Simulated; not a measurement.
# Atomic motion in the optical modes of Cs₂Se

Cs₂Se in the cubic space group Fm3̄m. The arrows show how the atoms move in two of the vibrations at the zone centre; half a period later all arrows turn round. Modes computed with LDA by linear response (a plane-wave cutoff of 420 eV and 6 × 6 × 6 k-points), at the computed lattice constants.

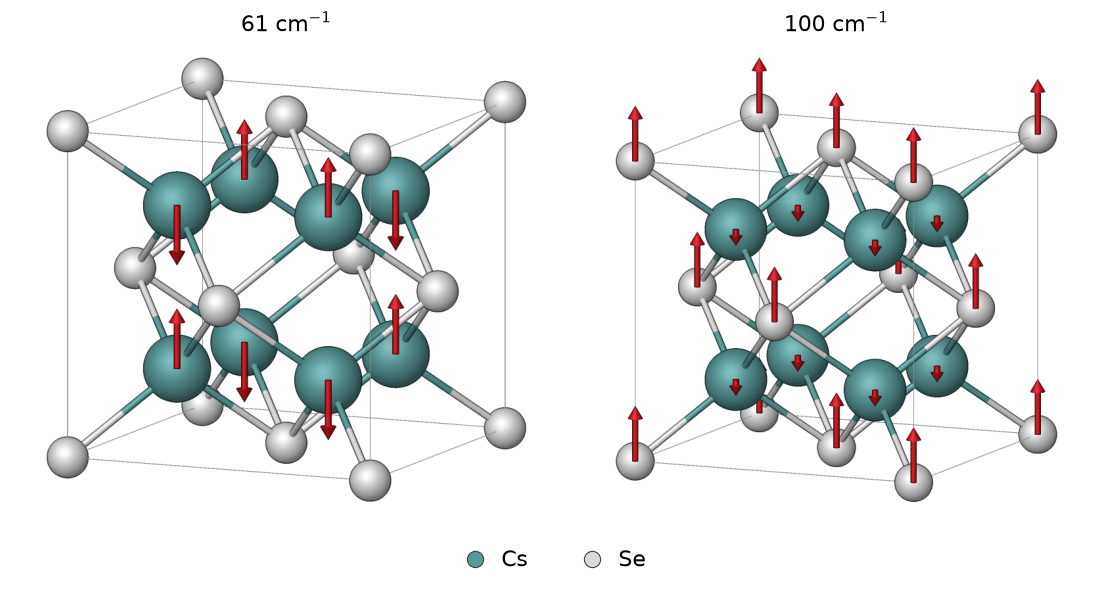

- The mode at 61 cm⁻¹ is threefold, so the motion can also point elsewhere; in it the Se atom stays at rest and the Cs atoms move. It absorbs no infrared light.
- The mode at 100 cm⁻¹ is threefold, so the motion can also point elsewhere; in it Se has 77 % of the kinetic energy.
- The electric field that a polar vibration sets up near the zone centre splits off a longitudinal mode at a higher frequency, which isn't drawn here.

The structure is taken as given: this run doesn't tell whether it is the form that the compound takes at room conditions.

Measured cost: 1.8 min on 2 threads of Arm Neoverse V1, shared host (DFPT phonons, LDA, Cs2Se, 3 atoms, k-mesh 6×6×6, cutoff 420 eV).
